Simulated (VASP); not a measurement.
# Band structures of AlN and GaN

AlN and GaN in one structure type (P6₃mc), both from a TB-mBJ calculation by VASP. They differ in one element alone, Al and Ga, which stand in one column of the periodic table. Each panel has its zero at its own valence-band top.

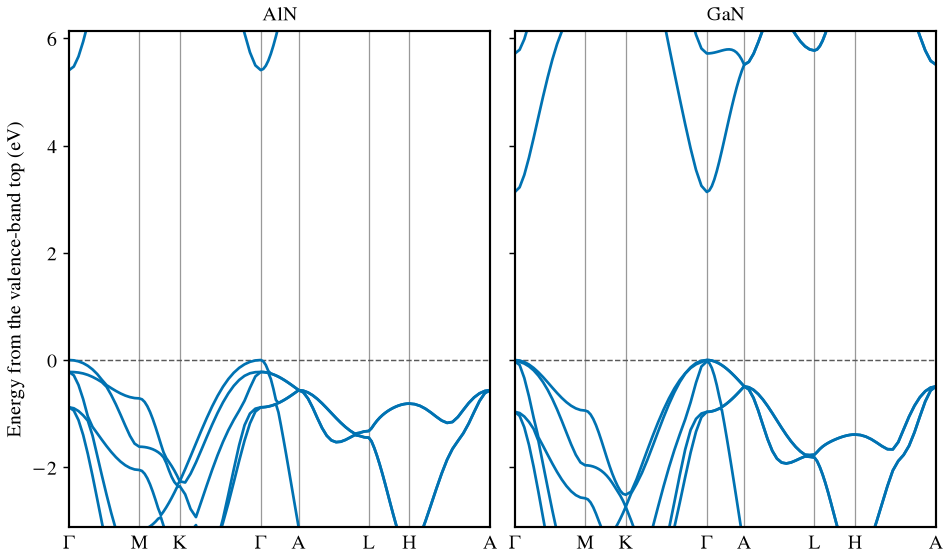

```
compound  a (Å)  gap on the path (eV)    kind  valence top  conduction bottom
     AlN   3.11                  5.41  direct            Γ                  Γ
     GaN   3.18                  3.14  direct            Γ                  Γ
```

From AlN to GaN the gap falls, from 5.41 to 3.14 eV. Both gaps are direct on this path.

What the underlying runs cost (VASP, SCF and bands, TB-mBJ, 4 atoms, k-mesh 8×8×5, cutoff 520 eV), on shared hosts:

| formula | hardware | wall time |
| --- | --- | --- |
| AlN | 4 MPI ranks of Intel Xeon Platinum 8259CL at 2.50GHz (Skylake/Cascade Lake) | 58 s |
| GaN | 4 MPI ranks of AMD EPYC 7R43 (Zen 3) | 1.9 min |
